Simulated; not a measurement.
**Preparing AlN (P6_3mc) as a host crystal**

Aim: the runs on the perfect crystal AlN (P6_3mc) that a defect calculation needs first.

Method: plane-wave PAW DFT, LDA; relaxation of the host's cell and atoms, in the first sound run; inputs show where later runs differ.

### Step 1. Set-up

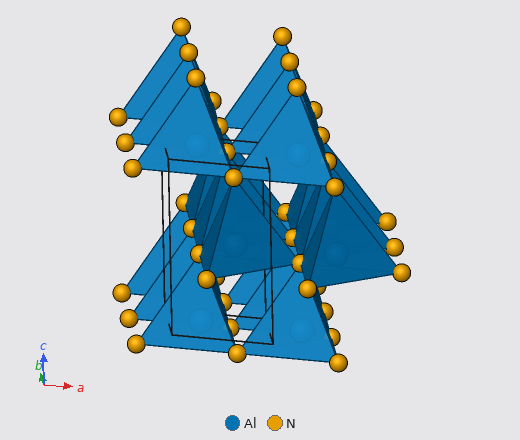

The starting structure, seen slightly off an axis (aluminium blue, nitrogen orange). 2×3×1 cells are drawn. Some periodic images of atoms are drawn too.

### Step 2. Host cell relaxation

Cell and atoms are relaxed together, until forces and stress fall under their thresholds.

cell/input.yaml reads:

```yaml
crystal:
  lattice:
    - [3.112, 0.0, 0.0]
    - [-1.556, 2.695071, 0.0]
    - [0.0, 0.0, 4.982]
  atoms:
    - { symbol: Al, position: [0.66666667, 0.33333333, 0.5] }
    - { symbol: Al, position: [0.33333333, 0.66666667, 0.99998] }
    - { symbol: "N", position: [0.33333333, 0.66666667, 0.382] }
    - { symbol: "N", position: [0.66666667, 0.33333333, 0.882] }
basis:
  ecutwfc: 420
  xc_grid: 2
hamiltonian:
  xc: lda
kpoints:
  mp_grid: { grid: [10, 10, 6] }
scf:
  occupations: { method: fixed }
  max_iter: 100
relax:
  f_tol: 0.005
  max_steps: 60
  cell: {}
output:
  forces: true
  stress: true
checkpoint:
  write: "../cell.run"
  compress: false
  write_wavefunctions: false
  write_every: 100000
```

On the command line:

```sh
$ dft run input.yaml --threads 4 --pin off --max-ram 9420MiB --backend cpu --events-out ev --progress --plain --runs-dir out
```

Numbers of over 12 decimals in the logs are rounded to 6 here.

The log of the run:

```text
[... repeated set-up lines and file paths are left out, and long positions are rounded to six places ...]
Warning: at least one further symmetry operation maps every atom of the structure, as the run holds it, onto an atom to within 2.00e-5 (fractional), and is not used: to satisfy it, and what else the atoms miss by up to 2.00e-5, twice [...]
Engine: dft, aarch64-unknown-linux-gnu
Pseudopotentials: kind: paw
Pseudopotential: Al, paw, valence charge 3, recommended cutoff 420 eV (normal), Al.paw
Pseudopotential: N, paw, valence charge 5, recommended cutoff 420 eV (normal), N.paw
Functional definition: SPW92
  exchange = slater_x
  correlation = pw_c
Crystal: 4 atoms, lattice volume = 41.784 Å³
Basis set: ecut = 420 eV, 809 PW (Γ), exchange–correlation on 48×48×72 points (8 copies of the dense FFT grid, shifted against one another)
Bands: 12, of which v1, the nominal top of the filled ones, is band 8 counted from 1 (7 counted from 0)
Symmetry: 6 space group operations
Space group: P3m1 (ITA 156), of the structure as read, at distance tolerance 3.5e-5 Å
k-points: 72 of 600 (time reversal used)
Non-local potential: Al, projectors of the file, l = 0: 2, l = 1: 2, l = 2: 1
Non-local potential: N, projectors of the file, l = 0: 2, l = 1: 2, l = 2: 1
PAW form: soft (Blöchl's): semilocal exchange-correlation on the pseudo side does not see the compensation charge
PAW frozen core: Al, regenerated for the run's functional, and the local potential with it (the file was generated under x = pbe(κ = 0.804, μ = 0.219515), c = pbe(β = 0.066725))
PAW frozen core: N, regenerated for the run's functional, and the local potential with it (the file was generated under x = pbe(κ = 0.804, μ = 0.219515), c = pbe(β = 0.066725))
PAW one-centre angular grid: Al, 110 points (default); XC on 64 Gauss nodes
PAW one-centre angular grid: N, 110 points (default); XC on 64 Gauss nodes
Initial density: superposition of atomic densities (neutral atoms: chi_scale 0, normalization atom), corrected by the library's trained network
Initial wavefunctions: pseudopotential atomic-orbital guess
Functional: x = slater, c = lda
SCF iter   1: F=—  HF=-1779.713230 eV  |F-HF|=—  |Δ(HF+E_count)|=         —  Δρ=9.30e-3  dr2=4.17e-2  ethr=1.77e-3  ⟨swp⟩=5.0  Hψ=4816  notcnv=0  defer=133
preconditioner: auto → none  [insulator: Δε(μ)=4.136 eV  Ē_g=12.899 eV  n_scr=2 (ndim 8)  ℏωp=23.0 eV  f_vac=0.000  ε∞_Penn≈4.2]
SCF iter   2: F=—  HF=-1779.702536 eV  |F-HF|=—  |Δ(HF+E_count)|=   1.07e-2  Δρ=5.07e-3  dr2=6.16e-3  ethr=2.60e-4  ⟨swp⟩=2.6  Hψ=2045  notcnv=0  defer=144
SCF iter   3: F=—  HF=-1779.700545 eV  |F-HF|=—  |Δ(HF+E_count)|=   1.99e-3  Δρ=1.48e-3  dr2=3.91e-4  ethr=3.85e-5  ⟨swp⟩=2.0  Hψ=1449  notcnv=0  defer=144
SCF iter   4: F=—  HF=-1779.700359 eV  |F-HF|=—  |Δ(HF+E_count)|=   1.86e-4  Δρ=1.17e-4  dr2=2.28e-6  ethr=2.44e-6  ⟨swp⟩=2.6  Hψ=1492  notcnv=0  defer=144
SCF iter   5: F=—  HF=-1779.700358 eV  |F-HF|=—  |Δ(HF+E_count)|=   5.69e-7  Δρ=7.15e-6  dr2=1.00e-8  ethr=1.43e-8  ⟨swp⟩=2.1  Hψ=1440  notcnv=0  defer=5
SCF iter   6: F=-1779.700358 eV  HF=-1779.700358 eV  |F-HF|=1.45e-8  |Δ(HF+E_count)|=   4.91e-9  Δρ=5.81e-6  dr2=1.60e-8  ethr=6.26e-11  ⟨swp⟩=1.9  Hψ=2761  notcnv=0
SCF 1 converged in 6 iterations: F = -1779.700358 eV  dr2 = 1.60e-8
  greatest PAW one-centre occupation: 0.780 electrons in one spin orbital (limit 2), on the N atom at site 3 (counted from 0), in its partial waves of l = 0
relax step   1: F+E_penalty+E_count = -1779.70035796 eV  Δ(F+E_penalty+E_count) = +0.000e0 eV  max|allowed force component| = 1.578e-2 eV/Å  Δτ_max = 0.0000 Å  P = -4.602 GPa  Ω = 41.784 Å³  (6 SCF iters, dr2 threshold 1.00e-7 eV, accepted)
[... the SCF cycles and remarks between the steps are left out from here to the last step ...]
relax step   2: F+E_penalty+E_count = -1779.71251867 eV  Δ(F+E_penalty+E_count) = -1.216e-2 eV  max|allowed force component| = 8.161e-3 eV/Å  Δτ_max = 0.0001 Å  P = -2.276 GPa  Ω = 41.311 Å³  energy of the carried Pulay correction = +1.962e-3 eV  (5 SCF iters, dr2 threshold 4.00e-7 eV, accepted)
relax step   3: F+E_penalty+E_count = -1779.71747038 eV  Δ(F+E_penalty+E_count) = -4.952e-3 eV  max|allowed force component| = 1.757e-3 eV/Å  Δτ_max = 0.0000 Å  P = -0.064 GPa  Ω = 40.882 Å³  energy of the carried Pulay correction = +3.759e-3 eV  (5 SCF iters, dr2 threshold 4.00e-7 eV, accepted)
relax step   4: F+E_penalty+E_count = -1779.71752193 eV  Δ(F+E_penalty+E_count) = -5.155e-5 eV  max|allowed force component| = 8.940e-4 eV/Å  Δτ_max = 0.0001 Å  P = -0.001 GPa  Ω = 40.870 Å³  energy of the carried Pulay correction = +3.807e-3 eV  (5 SCF iters, dr2 threshold 1.91e-8 eV, accepted)
relax step   5: F+E_penalty+E_count = -1779.71420518 eV  Δ(F+E_penalty+E_count) = +3.317e-3 eV  max|allowed force component| = 8.486e-4 eV/Å  Δτ_max = 0.0000 Å  P = -0.143 GPa  Ω = 40.870 Å³  stress off target by 1.49e-1 GPa  SCF on the basis re-selected at this cell (its energy is not comparable with the rows above)  (5 SCF iters)
relax step   6: F+E_penalty+E_count = -1779.71432794 eV  Δ(F+E_penalty+E_count) = -1.228e-4 eV  max|allowed force component| = 1.707e-3 eV/Å  Δτ_max = 0.0000 Å  P = -0.004 GPa  Ω = 40.844 Å³  energy of the carried Pulay correction = +1.103e-4 eV  (4 SCF iters, dr2 threshold 5.58e-8 eV, accepted)
iter 1 solved again at ethr=3.72e-9 eV; its pass at ethr=3.10e-3 eV (dr2=5.96e-7 eV) is discarded
SCF iter   1: F=—  HF=-1779.714273 eV  |F-HF|=—  |Δ(HF+E_count)|=         —  Δρ=3.09e-6  dr2=1.20e-9  ethr=3.72e-9  ⟨swp⟩=3.1  Hψ=7462  notcnv=0  defer=144
SCF iter   2: F=—  HF=-1779.714273 eV  |F-HF|=—  |Δ(HF+E_count)|=  6.46e-11  Δρ=1.52e-6  dr2=4.55e-10  ethr=7.52e-12  ⟨swp⟩=2.0  Hψ=1423  notcnv=0  defer=144
SCF iter   3: F=—  HF=-1779.714273 eV  |F-HF|=—  |Δ(HF+E_count)|=  3.82e-11  Δρ=8.46e-7  dr2=8.45e-11  ethr=2.84e-12  ⟨swp⟩=2.4  Hψ=1309  notcnv=0  defer=144
SCF iter   4: F=-1779.714273 eV  HF=-1779.714273 eV  |F-HF|=1.14e-11  |Δ(HF+E_count)|=  1.27e-11  Δρ=4.19e-7  dr2=2.28e-11  ethr=1.00e-12  ⟨swp⟩=4.0  Hψ=2721  notcnv=0
SCF 7 converged in 4 iterations: F = -1779.714273 eV  dr2 = 2.28e-11
relax step   7: F+E_penalty+E_count = -1779.71427349 eV  Δ(F+E_penalty+E_count) = +5.445e-5 eV  max|allowed force component| = 1.670e-3 eV/Å  Δτ_max = 0.0000 Å  P = -0.007 GPa  Ω = 40.844 Å³  stress off target by 7.76e-3 GPa  SCF on the basis re-selected at this cell (its energy is not comparable with the rows above)  (4 SCF iters)
basis re-selected at this cell: Δ(F+E_penalty+E_count) = +5.445e-5 eV, ΔP = -0.002 GPa vs the last step (what re-selecting the basis moved, of the pressure what is left beyond the Pulay correction that the steps carried, after the strain that the cell walked [...]
SCF converged after 4 iterations
Free energy (F): -1779.714273 eV
Harris-Foulkes:  -1779.714273 eV  (|F-HF|=1.14e-11)
Internal energy: -1779.714273 eV  (E = F + TS)
E sigma→0 (E₀):  -1779.714273 eV
Fermi energy:    7.101095 eV
--- Per-component energies (eV) ---
  E_band       = 29.469857
  E_kinetic    = 319.536255
  E_local      = -445.263620  (includes V_loc(G=0)·N_el)
  E_nonlocal   = 115.277976
  E_hartree    = 152.626153
  E_xc         = -201.677150
  E_vxc        = -215.782707  (∫ρ·V_xc dr)
  E_paw        = -1124.219236  (= ΣΔE_a)
  E_vpaw       = -49.550625  (= ΣTr[D̂ρ^β])
  E_aug_tail   = 0.000182  (compensation charges beyond the density's cutoff)
  E_ewald      = -596.266354
  E_core_change = 0.271521  (= ΣΔE_core)
  E_smearing   = -0.000000  (= −TS)
  E_closure    = 0.000000  (closes the sum)
  Σ components = -1779.714273   (vs F -1779.714273, Δ=0.00e0)
--- Forces (eV/Å), atoms counted from 1 ---
  atom   1  Al     0.00000000     0.00000000    -0.00166992
  atom   2  Al     0.00000000     0.00000000    -0.00105394
  atom   3  N      0.00000000     0.00000000     0.00131385
  atom   4  N     -0.00000000     0.00000000     0.00141017
  max |Σ_I F_I| component: 1.54e-7 eV/Å
--- Stress (GPa, compression-positive) ---
       -0.007755      -0.000000      -0.000000
        0.000000      -0.007755       0.000000
       -0.000000       0.000000      -0.004071
  P = ⅓ Tr σ = -0.0065 GPa (-0.065 kbar)
--- Relaxed structure (5 steps of the walk, 5 accepted, 2 SCFs on fresh bases) ---
  F+E_penalty+E_count = -1779.71427349 eV   max|allowed force component| = 1.670e-3 eV/Å   (the final SCF, on the basis selected at the relaxed cell)
  cell:  # Å, volume = 40.8435 Å³
    - [3.088742, 0.0, -3.504221617368139e-18]
    - [-1.544371, 2.674929, 1.75211080868407e-18]
    - [-5.609907545300401e-18, 0, 4.943439]
  atoms:
    - { symbol: Al, position: [0.666667, 0.333333, 0.500020] }
    - { symbol: Al, position: [0.333333, 0.666667, 1.000016] }
    - { symbol: N, position: [0.333333, 0.666667, 0.381972] }
    - { symbol: N, position: [0.666667, 0.333333, 0.881972] }
```

The job ended after 5.6 s (4 threads of Arm Neoverse V1, shared host; peak memory 0.35 GiB; 20 s of CPU time).

The steps of the relaxation:

```csv
step,energy less that of the first step (eV),largest force component (eV/Å),pressure (GPa),volume (Å³)
1,0.0000,0.0158,-4.60,41.78
2,-0.0122,0.0082,-2.28,41.31
3,-0.0171,0.0018,-0.06,40.88
4,-0.0172,0.0009,0.00,40.87
5,-0.0138,0.0008,-0.14,40.87
6,-0.0140,0.0017,0.00,40.84
7*,-0.0139,0.0017,-0.01,40.84
```

Relaxation steps marked * repeat the geometry before them on a plane-wave basis chosen anew for their cell, so energy and pressure can jump there. The log counts 2 steps on a newly chosen plane-wave basis, not all of them marked here; energy and pressure can jump at such steps.

Forces are held to the 6 operations that the run works with; a distortion that breaks them can't arise in this run.

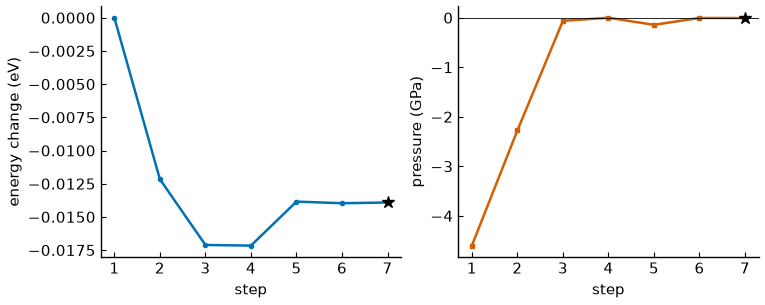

Energy and pressure along the relaxation. Stars mark steps on a basis chosen anew.

```csv
"conventional cell, symmetrised",before,after,change
a (Å),3.112,3.089,-0.7 %
b (Å),3.112,3.089,-0.7 %
c (Å),4.982,4.943,-0.8 %
volume (Å³/atom),10.45,10.21,-2.3 %
```

The relaxed structure:

```
Al N
1.0
     3.08874    0.00000    0.00000
    -1.54437    2.67493    0.00000
     0.00000    0.00000    4.94344
Al N
2 2
Direct
  0.66667 0.33333 0.50002
  0.33333 0.66667 0.00002
  0.33333 0.66667 0.38197
  0.66667 0.33333 0.88197
```

This step gave:

```yaml
pressure: -0.006527 GPa
```

The relaxation ends with a largest force component of 0.0017 eV/Å and a pressure of -0.01 GPa.

### Step 3. Dielectric tensors of the host

The response to a uniform electric field gives the electronic dielectric tensor.

This step: plane-wave PAW DFPT, PBEsol; dielectric tensors, Born charges and zone-centre modes of the host.

eps/input.yaml reads:

```yaml
crystal:
  lattice:
    - [3.0887419749, 0.0, 0.0]
    - [-1.5443709874, 2.674929016, 0.0]
    - [0.0, 0.0, 4.943439382]
  atoms:
    - { symbol: Al, position: [0.6666666667, 0.3333333333, 0.5000201693] }
    - { symbol: Al, position: [0.3333333333, 0.6666666667, 1.0000160671] }
    - { symbol: "N", position: [0.3333333333, 0.6666666667, 0.3819722349] }
    - { symbol: "N", position: [0.6666666667, 0.3333333333, 0.8819715287] }
basis:
  ecutwfc: 420
hamiltonian:
  xc: pbesol
kpoints:
  mp_grid: { grid: [9, 9, 5] }
scf:
  occupations: { method: fixed }
  max_iter: 100
phonons:
  method: dfpt
  dielectric: true
  rigid_motions: translations
```

The log of the run:

```text
[...]
Warning: the atoms were moved onto the symmetric positions of the space group found under crystal.symmetry.tolerance 1.0e-5 (fractional; [...]
[...]
Crystal: 4 atoms, lattice volume = 40.844 Å³
Basis set: ecut = 420 eV, 785 PW (Γ), exchange–correlation on 48×48×72 points (8 copies of the dense FFT grid, shifted against one another)
Bands: 12, of which v1, the nominal top of the filled ones, is band 8 counted from 1 (7 counted from 0)
Symmetry: 12 space group operations
k-points: 115 of 405 (irreducible under 2 space group operations, time reversal used)
[...]
SCF iter   1: F=—  HF=-1811.914880 eV  |F-HF|=—  |Δ(HF+E_count)|=         —  Δρ=1.05e-2  dr2=4.76e-2  ethr=1.77e-3  ⟨swp⟩=4.9  Hψ=7658  notcnv=0  defer=218
[...]
SCF iter   6: F=-1811.901034 eV  HF=-1811.901034 eV  |F-HF|=4.23e-11  |Δ(HF+E_count)|=   5.25e-9  Δρ=7.12e-7  dr2=8.00e-11  ethr=1.00e-12  ⟨swp⟩=5.8  Hψ=9484  notcnv=0
SCF 1 converged in 6 iterations: F = -1811.901034 eV  dr2 = 8.00e-11
[...]
NSCF: frozen V_eff on 6 k-points
DFPT response loops at Γ: preconditioner auto → none (the input reference at scf.mixing.eps_inf says where Resta's filter doesn't serve); β = 0.50; Broyden in place of MSR1
── the response to a field inside a basis, on 10×10×6 k-points: an SCF that follows is theirs, and a resumed run solves both again ──
Bands: 9, of which v1, the nominal top of the filled ones, is band 8 counted from 1 (7 counted from 0)
k-points: 90 of 600 (irreducible under 4 space group operations, time reversal used)
[...]
Eigensolver: Dense (90 Hₖ)
SCF iter   1: F=—  HF=-1811.903282 eV  |F-HF|=—  |Δ(HF+E_count)|=         —  Δρ=3.82e-4  dr2=9.03e-6  ethr=1.00e-1
[...]
SCF iter   4: F=-1811.903290 eV  HF=-1811.903290 eV  |F-HF|=2.33e-9  |Δ(HF+E_count)|=   7.71e-8  Δρ=5.32e-6  dr2=3.38e-9  ethr=4.15e-9
SCF 1 converged in 4 iterations: F = -1811.903290 eV  dr2 = 3.38e-9
[...]
SCF converged after 6 iterations
Free energy (F): -1811.901034 eV
[...]
Internal energy: -1811.901034 eV  (E = F + TS)
E sigma→0 (E₀):  -1811.901034 eV
Fermi energy:    7.300229 eV
[...]
--- Band table (eV; the first three rows and the last of 115) ---
  k-point 0: bands = [... 4 lower, 6.4121, 7.0715, 7.0715, 7.3002, 11.6078, 14.0506, 17.9817, 18.4887]
  k-point 1: bands = [... 4 lower, 6.4713, 6.4713, 7.0048, 7.0048, 12.2792, 14.1424, 17.7401, 18.4500]
  [... further k-points left out ...]
--- Phonons (Γ-DFPT): 4 representative perturbations + reference, on 115 of 405 k-points (Σ response iterations 12) ---
  k mesh reduced under 2 symmetry operations, with k and −k counted as one. Each operation leaves every solved perturbation unchanged. A smaller set is not considered because the run solves the response to a homogeneous field
  ASR residual: 4.360e-4 → 0.000e0 eV/Å²; symmetrization residual: 2.195e-4 eV/Å²
  ASR residual per site (eV/Å²): 4.36e-4 4.36e-4 3.76e-4 3.76e-4
  Γ frequencies (cm⁻¹): 0.00 0.00 0.00 234.08 234.08 554.76 627.55 676.45 676.45 685.55 685.55 732.34
  ε∞ (high-frequency dielectric tensor):
        4.449745    -0.000000    -0.000000
       -0.000000     4.449745     0.000000
       -0.000000     0.000000     4.684152
  ε⁰ (static dielectric tensor: ions relaxed, cell fixed):
        7.990708    -0.000000     0.000000
       -0.000000     7.990708    -0.000000
        0.000000    -0.000000     9.477485
  ε⁰ − ε∞ (ionic part):
        3.540963     0.000000     0.000000
        0.000000     3.540963    -0.000000
        0.000000    -0.000000     4.793333
  softest optical mode at Γ: 234.08 cm⁻¹; the repairs (sum rule, projections) moved no ω² at Γ by more than (7.64 cm⁻¹)²
  Born effective charges Z* (e; rows j = field, columns β = displacement):
    site 0:
         2.52355   -0.00000    0.00000
        -0.00000    2.52355   -0.00000
         0.00000   -0.00000    2.68768
    site 1:
         2.52355   -0.00000    0.00000
        -0.00000    2.52355   -0.00000
         0.00000   -0.00000    2.68768
    site 2:
        -2.52355    0.00000   -0.00000
         0.00000   -2.52355    0.00000
        -0.00000   -0.00000   -2.68768
    site 3:
        -2.52355    0.00000    0.00000
         0.00000   -2.52355   -0.00000
        -0.00000    0.00000   -2.68768
  Z* charge neutrality: 2.143e-3 e pre-enforcement
  solved inside a basis spanned on kpoints, on 10×10×6 k-points, its susceptibility summed on 16×16×10: ε∞ is read to err by 1.4e-2, Z* by 1.0e-2 e (field_mesh: kpoints solves on kpoints); Z* is corrected for what the basis lacks
  optical modes at Γ without the LO–TO term, one row a degenerate level:
      ω (cm⁻¹)  modes    IR ((D/Å)²/amu)
        234.08      2             0.0000
        554.76      1             0.0000
        627.55      1            36.1491
        676.45      2             0.0000
        685.55      2            63.7378
        732.34      1             0.0000
  optical modes at Γ + LO–TO along q̂ = [1.0000, 0.0000, 0.0000]:
      ω (cm⁻¹)  modes    IR ((D/Å)²/amu)
        234.08      2             0.0000
        554.76      1             0.0000
        627.55      1            36.1491
        676.45      2             0.0000
        685.55      1            31.8689
        732.34      1             0.0000
        918.68      1            31.8689
  optical modes at Γ + LO–TO along q̂ = [0.0000, 1.0000, 0.0000]:
      ω (cm⁻¹)  modes    IR ((D/Å)²/amu)
        234.08      2             0.0000
        554.76      1             0.0000
        627.55      1            36.1491
        676.45      2             0.0000
        685.55      1            31.8689
        732.34      1             0.0000
        918.68      1            31.8689
  optical modes at Γ + LO–TO along q̂ = [0.0000, 0.0000, 1.0000]:
      ω (cm⁻¹)  modes    IR ((D/Å)²/amu)
        234.08      2             0.0000
        554.76      1             0.0000
        676.45      2             0.0000
        685.55      2            63.7378
        732.34      1             0.0000
        892.65      1            36.1491
```

Run time: 24 s. Hardware: 4 threads; peak memory 0.54 GiB.

Reading the cycles: dr2 is the Hartree energy of the density residual (eV), the measure of convergence; HF is the Harris–Foulkes estimate of the energy, which meets the free energy F at convergence.

Electronic dielectric tensor:

```
4.45 0.00 0.00
0.00 4.45 0.00
0.00 0.00 4.68
```

Static dielectric tensor:

```
7.99 0.00 0.00
0.00 7.99 0.00
0.00 0.00 9.48
```

The principal values of the electronic dielectric tensor are 4.45, 4.45 and 4.68. The principal values of the static dielectric tensor are 7.99, 7.99 and 9.48.

### Step 4. Primitive cell on a dense mesh

A dense mesh gives the host's converged energy, against which the supercell's sampling is tested.

This step: plane-wave PAW DFT, LDA; single point of the host's primitive cell on a dense mesh.

dense/input.yaml reads:

```yaml
crystal:
  lattice:
    - [3.0887419749, 0.0, 0.0]
    - [-1.5443709874, 2.674929016, 0.0]
    - [0.0, 0.0, 4.943439382]
  atoms:
    - { symbol: Al, position: [0.6666666667, 0.3333333333, 0.5000201693] }
    - { symbol: Al, position: [0.3333333333, 0.6666666667, 1.0000160671] }
    - { symbol: "N", position: [0.3333333333, 0.6666666667, 0.3819722349] }
    - { symbol: "N", position: [0.6666666667, 0.3333333333, 0.8819715287] }
basis:
  ecutwfc: 420
  xc_grid: 2
hamiltonian:
  xc: lda
kpoints:
  mp_grid: { grid: [10, 10, 6] }
scf:
  occupations: { method: fermi_dirac, width: 0.01 }
  max_iter: 80
```

The log of the run:

```text
[...]
Crystal: 4 atoms, lattice volume = 40.844 Å³
Basis set: ecut = 420 eV, 785 PW (Γ), exchange–correlation on 48×48×72 points (8 copies of the dense FFT grid, shifted against one another)
Bands: 12, of which v1, the nominal top of the filled ones, is band 8 counted from 1 (7 counted from 0)
Symmetry: 12 space group operations
[...]
k-points: 56 of 600 (time reversal used)
[...]
SCF iter   1: F=—  HF=-1779.727152 eV  |F-HF|=—  |Δ(HF+E_count)|=         —  Δρ=9.42e-3  dr2=4.12e-2  ethr=1.77e-3  ⟨swp⟩=6.3  Hψ=4650  notcnv=0
[...]
SCF iter   6: F=-1779.714273 eV  HF=-1779.714273 eV  |F-HF|=3.18e-12  |Δ(HF+E_count)|=   2.03e-9  Δρ=5.21e-7  dr2=5.77e-11  ethr=4.29e-11  ⟨swp⟩=1.0  Hψ=1893  notcnv=0
SCF 1 converged in 6 iterations: F = -1779.714273 eV  dr2 = 5.77e-11
[...]
SCF converged after 6 iterations
Free energy (F): -1779.714273 eV
[...]
Internal energy: -1779.714273 eV  (E = F + TS)
E sigma→0 (E₀):  -1779.714273 eV
Fermi energy:    9.309618 eV
[...]
```

Elapsed: 0.84 s, on 4 threads; peak memory 0.3 GiB.

(Part 1 of 3 ends here.)

[Logs are printed without paths, hosts, clocks, repeated set-up lines and the standing remarks that a program may print on its own settings, such as how far it seeks lower states.]

[Hosts, paths, dates, database ids (printed as entryN), source tags and the programs' standing remarks are cut or masked in the printed files.]

[Runs of the host that timed out are not shown.]

[For some hosts the program warned that the k-mesh of the response run may be too coarse for force constants and the static dielectric constant; such warnings are not always shown.]
